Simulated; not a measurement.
**Run report: Ga$_{2}$S$_{3}$, geometry relaxation (part 1 of 2)**

The run: geometry relaxation of Ga$_{2}$S$_{3}$ (10 atoms in the cell). Method and program: DFT, PBE, plane-wave PAW, default files, scalar-relativistic, frozen cores, no spin polarisation.

Its volume is 1.06 times that of the source entry. It belongs to a series of runs on one base structure; here: volume scaled by 1.06, ions relaxed. Figures and captions count atoms from 1; the log counts them from 0 in places.

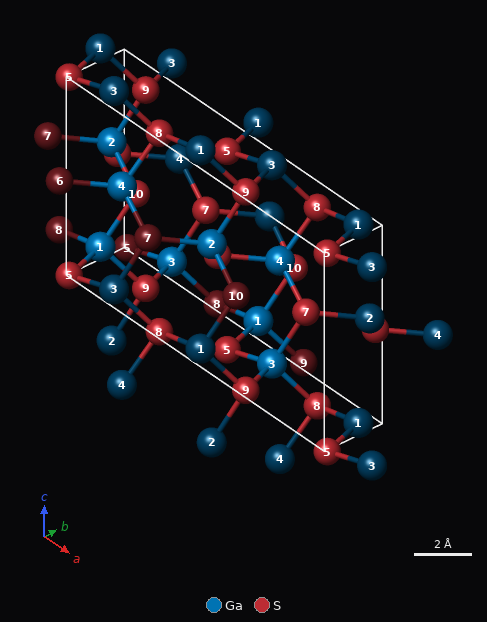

*The input geometry (ball-and-stick view of the cell 2 times as large as that of the calculation, set on its symmetry axes, seen slightly off an axis; neighbours outside the cell are drawn fainter; atoms are numbered from 1 in the order of the input).*

Near neighbours in the crystal (not all of them lie inside the picture): Ga has 4 S at 2.26 to 2.39 Å; S has 2 Ga at 2.26 Å; S has 3 Ga at 2.37 to 2.39 Å.

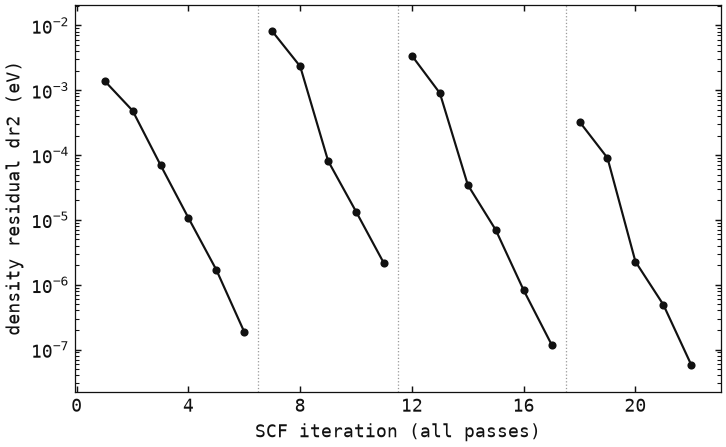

*Convergence of the self-consistent field: density residual dr2 against the SCF iteration. The dotted lines part the SCF passes of the relaxation: geometry steps, rejected trials and re-solves on a re-selected basis.*

The passes take 6, 5, 6 and 5 iterations.

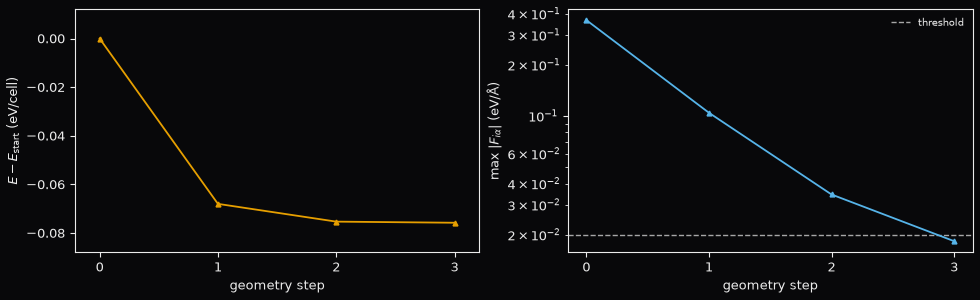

*Progress of the relaxation, step by step (the first geometry is step 0 here and step 1 in the log).*

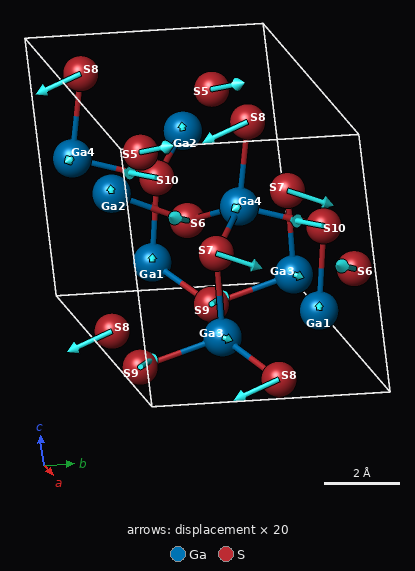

*The starting structure with the displacements as teal arrows, magnified 20 times (ball-and-stick view of the cell 2 times as large as that of the calculation, set on its symmetry axes, seen slightly off an axis).*

The largest moves, 0.070 Å, are those of S7, S8, S9 and S10. By element the largest moves are S 0.070 Å, Ga 0.016 Å. The cell doesn't change. Among the contacts that change: Ga1–S5 2.256 → 2.222 Å, Ga1–S8 2.367 → 2.339 Å, Ga1–S9 2.386 → 2.360 Å, Ga3–S7 2.382 → 2.357 Å. Among the angles that change: Ga1–S9–Ga3 110.1° → 112.5°, S9–Ga2–S10 103.6° → 105.9°, Ga2–S6–Ga4 104.6° → 106.7°. The space group stays Cc (No. 9). Over 3 geometry steps the energy falls by 75.8 meV per cell of the calculation. The largest force component goes from 0.37 to 0.018 eV/Å. (Atoms are counted from 1 in the order of the input.)

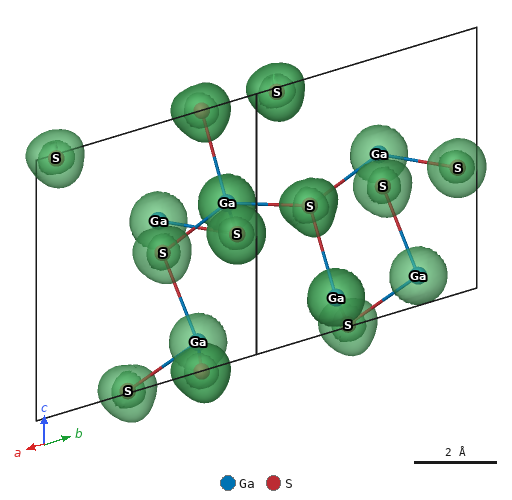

*Isosurface of the valence pseudo-density at 1 e/Å³ (green), seen along [110]. Sticks mark near contacts. The outline is the cell set on symmetry axes.*

At this value the density breaks into separate islands; it holds about 50 % of the electrons treated as valence (semicore included). It is pinched off along the Ga–S (2.22 Å) and Ga–S (2.34 Å) contacts. On the grid the lowest density along these lines, outside the cores, is 0.64 e/Å³ (Ga–S, 2.22 Å) and 0.51 e/Å³ (Ga–S, 2.34 Å). Core electrons are frozen (PAW), so the fields are smoothed inside the atomic spheres.

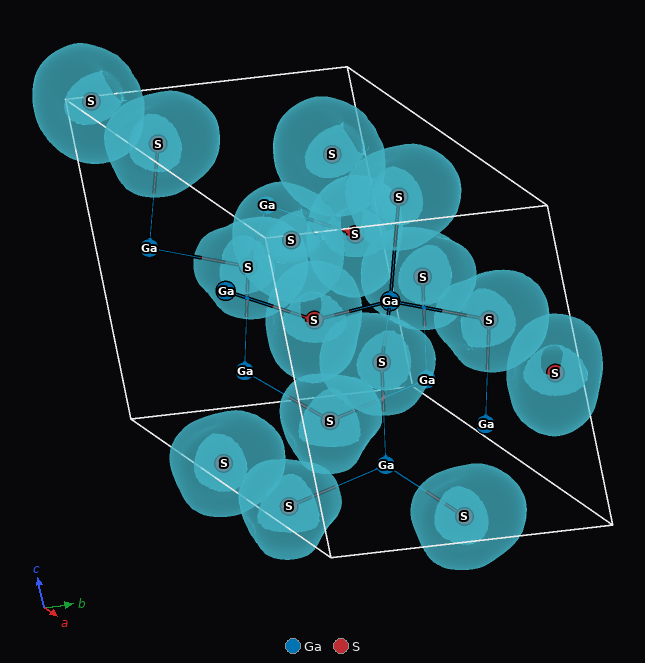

*Isosurface of the ELF at 0.75 (cyan), seen slightly off an axis. Only the valence region is drawn (cores and ρ < 0.01 e/Å³ removed). Sticks mark near contacts. The outline is the cell set on symmetry axes.*

Along the contacts the grid gives the following. Ga–S (2.22 Å): the ELF is about 0.70 at the midpoint. Ga–S (2.34 Å): the ELF is about 0.65 at the midpoint.

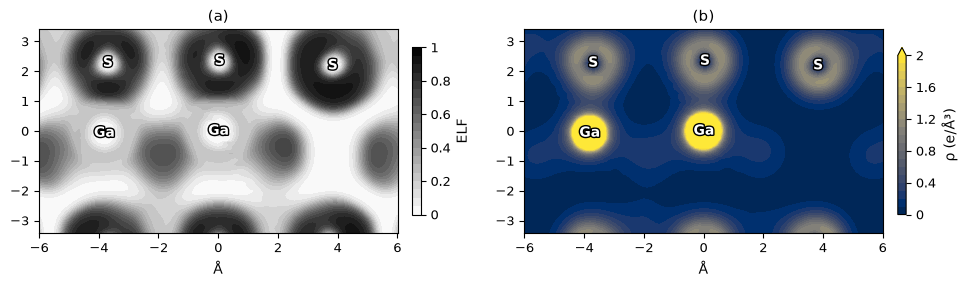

*(a) ELF; (b) valence electron density on the (010) plane of the conventional cell.*

Atoms in the plane: Ga and S. Ga–S (2.35 Å): ρ is about 0.55 e/Å³ halfway; the ELF is about 0.70 at the midpoint. Away from the nuclei the density in this plane falls to 0.02 e/Å³ at its lowest.

The input that produced these results follows, with the program's output.

Input file
```yaml
crystal:
  lattice:
    - [5.6624198093, -3.2602119997, 0.0]
    - [5.6624198093, 3.2602119997, 0.0]
    - [-3.7051914277, 0.0, 6.1252424617]
  atoms:
    - { symbol: Ga, position: [0.6386683505, 0.4442381338, 0.1242339286] }
    - { symbol: Ga, position: [0.4442381338, 0.6386683505, 0.6242339286] }
    - { symbol: Ga, position: [0.2678931884, 0.1322479523, 0.1157895602] }
    - { symbol: Ga, position: [0.1322479523, 0.2678931884, 0.6157895602] }
    - { symbol: S, position: [0.9080020432, 0.0765046776, 0.9804001656] }
    - { symbol: S, position: [0.0765046776, 0.9080020432, 0.4804001656] }
    - { symbol: S, position: [0.4373129317, 0.2396742612, 0.5025791082] }
    - { symbol: S, position: [0.2396742612, 0.4373129317, 1.0025791082] }
    - { symbol: S, position: [0.5952310145, 0.7588074468, 0.0098072374] }
    - { symbol: S, position: [0.7588074468, 0.5952310145, 0.5098072374] }
kpoints:
  mp_grid: { grid: [8, 8, 7] }
scf:
  occupations: { method: fermi_dirac, width: 0.02 }
hamiltonian:
  xc: pbe
  pseudopotentials: { kind: paw, frozen_core: stored }
output:
  forces: true
  stress: true
  populations: true
  efg: { quadrupole_moments_barn: { Ga: 0.107, S: -0.0694 } }
  write_density: true
  write_potential: true
  elf: true
  volumetric_format: npy
relax:
  f_tol: 0.02
  max_steps: 60
```

Launched with:
```bash
dft run input.yaml --threads 4 --pin off --max-ram 8192MiB --backend cpu --events-out ev --progress --plain --runs-dir out
```

What the program printed
```
Warning: output.stress: scf.convergence.dr2_threshold = 1e-7 eV (the SCF's general default) is looser than the 1e-9 eV advised for a printed stress (1e-10 eV for each atom of the cell: 10). What an SCF threshold leaves in a stress goes as its square root, and in the free energy as the threshold itself, and one threshold admits the most on a small cell: of the crystals measured, under no hybrid functional and no lock of the moments, on runs that ended without the residual-converged pass, on stresses that held no estimate of that error, the worst erred by over 100 MPa in a component at 1e-7 eV an atom and by under 5 at 1e-10. Every solve of this run answers to scf.convergence.dr2_threshold, and the tensor of one is reported: a single SCF on the reported geometry and on this run's grids (its basis.xc_grid and basis.ecutrho_ratio typed), with scf.convergence.dr2_threshold at 1e-9 eV or tighter, prints it and tightens no other solve. Else set scf.convergence.dr2_threshold to 1e-9 eV or tighter. The threshold is an SCF's pass mark: one that does not reach it within its budget of iterations ends unconverged, or closes short of it on a stop that the run arms, and scf.convergence.dr2_threshold's page says what that costs each kind of run
Engine: dft, x86_64-unknown-linux-gnu
Pseudopotentials: kind: paw
Pseudopotential: Ga, paw, valence charge 13, recommended cutoff 420 eV (normal), Ga.paw
Pseudopotential: S, paw, valence charge 6, recommended cutoff 420 eV (normal), S.paw
Functional definition: PBE
  parameter kappa = 0.804
  parameter beta = 0.06672455060314922
  exchange = pbe_x(kappa = kappa, mu = beta*pi^2/3)
  correlation = pbe_c(beta = beta)
Crystal: 10 atoms, lattice volume = 226.152 Å³
Basis set: ecut = 420 eV, 4405 PW (Γ), exchange–correlation on 90×90×96 points (8 copies of the dense FFT grid, shifted against one another)
Bands: 54, of which v1, the nominal top of the filled ones, is band 44 counted from 1 (43 counted from 0)
Symmetry: 2 space group operations
Space group: Cc (ITA 9), of the structure as read, at distance tolerance 6.1e-5 Å
k-points: 129 of 448 (time reversal used)
Non-local potential: Ga, projectors of the file, l = 0: 2, l = 1: 2, l = 2: 3, l = 3: 1
Non-local potential: S, projectors of the file, l = 0: 2, l = 1: 2, l = 2: 2
PAW form: soft (Blöchl's): semilocal exchange-correlation on the pseudo side does not see the compensation charge
PAW one-centre angular grid: Ga, 590 points (default); XC on 64 Gauss nodes
PAW one-centre angular grid: S, 110 points (default); XC on 64 Gauss nodes
Initial density: superposition of atomic densities (neutral atoms: chi_scale 0, normalization atom), corrected by the library's trained network
Initial wavefunctions: pseudopotential atomic-orbital guess
Functional: x = pbe(κ = 0.804, μ = 0.2195149727645171), c = pbe(β = 0.06672455060314922)
SCF iter   1: F=—  HF=-20551.071780 eV  |F-HF|=—  |Δ(HF+E_count)|=         —  Δρ=9.12e-4  dr2=1.39e-3  ethr=1.77e-3  ⟨swp⟩=6.4  Hψ=28039  notcnv=0  defer=6
preconditioner: auto → Resta (q_TF=auto, 2.331 Å⁻¹)  ε∞=3.9  [insulator: Δε(μ)=1.472 eV  Ē_g=13.583 eV  σ=0.020 eV  W_gap=1.00  n_scr=58 (ndim 8)  ℏωp=23.2 eV  f_vac=0.027  D(μ)=0.00/eV (n_scr^D=0)  ε∞_Penn≈3.9]
SCF iter   2: F=—  HF=-20551.067000 eV  |F-HF|=—  |Δ(HF+E_count)|=   4.78e-3  Δρ=5.24e-4  dr2=4.84e-4  ethr=1.58e-6  ⟨swp⟩=2.0  Hψ=14217  notcnv=0  defer=359
SCF iter   3: F=—  HF=-20551.067365 eV  |F-HF|=—  |Δ(HF+E_count)|=   3.65e-4  Δρ=2.16e-4  dr2=7.02e-5  ethr=5.50e-7  ⟨swp⟩=2.0  Hψ=11902  notcnv=0  defer=359
SCF iter   4: F=—  HF=-20551.067381 eV  |F-HF|=—  |Δ(HF+E_count)|=   1.61e-5  Δρ=7.43e-5  dr2=1.07e-5  ethr=7.98e-8  ⟨swp⟩=2.0  Hψ=11902  notcnv=0  defer=359
iter 5 did not close the SCF: its close was put off for the readings that it lacked (scf_convergence_deferred on its scf_iter line)
SCF iter   5: F=-20551.067388 eV  HF=-20551.067386 eV  |F-HF|=1.81e-6  |Δ(HF+E_count)|=   5.37e-6  Δρ=2.68e-5  dr2=1.69e-6  ethr=1.21e-8  ⟨swp⟩=2.0  Hψ=11517  notcnv=0  defer=359
SCF iter   6: F=-20551.067388 eV  HF=-20551.067388 eV  |F-HF|=5.05e-8  |Δ(HF+E_count)|=   2.12e-6  Δρ=8.04e-6  dr2=1.86e-7  ethr=1.92e-9  ⟨swp⟩=6.2  Hψ=45227  notcnv=0
SCF 1 converged in 6 iterations: F = -20551.067388 eV  dr2 = 1.86e-7
  greatest PAW one-centre occupation: 0.995 electrons in one spin orbital (limit 2), on the Ga atom at site 0 (counted from 0), in its partial waves of l = 2
relax step   1: F+E_penalty+E_count = -20551.06738837 eV  Δ(F+E_penalty+E_count) = +0.000e0 eV  max|allowed force component| = 3.670e-1 eV/Å  Δτ_max = 0.0000 Å  (6 SCF iters, dr2 threshold 1.00e-5 eV, accepted)
Initial density: handed on by an earlier stage of this run
Initial wavefunctions: those handed on with the density
iter 1 solved again at ethr=8.52e-6 eV; its pass at ethr=3.10e-3 eV (dr2=7.50e-3 eV) is discarded
SCF iter   1: F=—  HF=-20551.136868 eV  |F-HF|=—  |Δ(HF+E_count)|=         —  Δρ=2.36e-3  dr2=8.10e-3  ethr=8.52e-6  ⟨swp⟩=2.3  Hψ=22551  notcnv=0  defer=744
preconditioner: auto → Resta (q_TF=auto, 2.331 Å⁻¹)  ε∞=3.9  [insulator: Δε(μ)=1.610 eV  Ē_g=13.689 eV  σ=0.020 eV  W_gap=1.00  n_scr=58 (ndim 8)  ℏωp=23.2 eV  f_vac=0.031  D(μ)=0.00/eV (n_scr^D=0)  ε∞_Penn≈3.9]
SCF iter   2: F=—  HF=-20551.135597 eV  |F-HF|=—  |Δ(HF+E_count)|=   1.27e-3  Δρ=1.29e-3  dr2=2.33e-3  ethr=8.52e-6  ⟨swp⟩=2.3  Hψ=8897  notcnv=0  defer=744
SCF iter   3: F=—  HF=-20551.135397 eV  |F-HF|=—  |Δ(HF+E_count)|=   2.00e-4  Δρ=1.75e-4  dr2=8.10e-5  ethr=2.65e-6  ⟨swp⟩=2.9  Hψ=12539  notcnv=0  defer=744
SCF iter   4: F=—  HF=-20551.135401 eV  |F-HF|=—  |Δ(HF+E_count)|=   4.19e-6  Δρ=8.90e-5  dr2=1.34e-5  ethr=9.57e-9  ⟨swp⟩=10.1  Hψ=62220  notcnv=0
SCF iter   5: F=-20551.135399 eV  HF=-20551.135399 eV  |F-HF|=7.61e-7  |Δ(HF+E_count)|=   2.66e-6  Δρ=3.06e-5  dr2=2.13e-6  ethr=9.57e-9  ⟨swp⟩=9.0  Hψ=56259  notcnv=0
SCF 2 converged in 5 iterations: F = -20551.135399 eV  dr2 = 2.13e-6
relax step   2: F+E_penalty+E_count = -20551.13539929 eV  Δ(F+E_penalty+E_count) = -6.801e-2 eV  max|allowed force component| = 1.044e-1 eV/Å  Δτ_max = 0.0492 Å  (5 SCF iters, dr2 threshold 8.42e-6 eV, accepted)
SCF iter   1: F=—  HF=-20551.143319 eV  |F-HF|=—  |Δ(HF+E_count)|=         —  Δρ=1.89e-3  dr2=3.40e-3  ethr=3.03e-5  ⟨swp⟩=5.1  Hψ=23354  notcnv=0  defer=742
preconditioner: auto → Resta (q_TF=auto, 2.331 Å⁻¹)  ε∞=3.8  [insulator: Δε(μ)=1.666 eV  Ē_g=13.737 eV  σ=0.020 eV  W_gap=1.00  n_scr=58 (ndim 8)  ℏωp=23.2 eV  f_vac=0.033  D(μ)=0.00/eV (n_scr^D=0)  ε∞_Penn≈3.8]
SCF iter   2: F=—  HF=-20551.142795 eV  |F-HF|=—  |Δ(HF+E_count)|=   5.24e-4  Δρ=9.54e-4  dr2=9.01e-4  ethr=3.86e-6  ⟨swp⟩=1.0  Hψ=8291  notcnv=0  defer=742
SCF iter   3: F=—  HF=-20551.142760 eV  |F-HF|=—  |Δ(HF+E_count)|=   3.48e-5  Δρ=1.22e-4  dr2=3.46e-5  ethr=1.02e-6  ⟨swp⟩=2.6  Hψ=12060  notcnv=0  defer=742
SCF iter   4: F=—  HF=-20551.142708 eV  |F-HF|=—  |Δ(HF+E_count)|=   5.25e-5  Δρ=6.27e-5  dr2=6.99e-6  ethr=3.93e-8  ⟨swp⟩=2.0  Hψ=11896  notcnv=0  defer=742
SCF iter   5: F=—  HF=-20551.142703 eV  |F-HF|=—  |Δ(HF+E_count)|=   4.11e-6  Δρ=2.01e-5  dr2=8.21e-7  ethr=7.94e-9  ⟨swp⟩=2.0  Hψ=11480  notcnv=0  defer=742
SCF iter   6: F=-20551.142704 eV  HF=-20551.142704 eV  |F-HF|=1.21e-7  |Δ(HF+E_count)|=   5.68e-7  Δρ=6.35e-6  dr2=1.19e-7  ethr=7.75e-10  ⟨swp⟩=8.0  Hψ=43785  notcnv=0
SCF 3 converged in 6 iterations: F = -20551.142704 eV  dr2 = 1.19e-7
relax step   3: F+E_penalty+E_count = -20551.14270409 eV  Δ(F+E_penalty+E_count) = -7.305e-3 eV  max|allowed force component| = 3.448e-2 eV/Å  Δτ_max = 0.0313 Å  (6 SCF iters, dr2 threshold 6.82e-7 eV, accepted)
```

Time and hardware: the run behind this (10 atoms in its input) took 75 s of wall time on 4 threads of Intel Xeon 6975P-C (Granite Rapids), with a peak memory of 1.7 GiB. The host was shared, so the time is rough. The program was a development build.
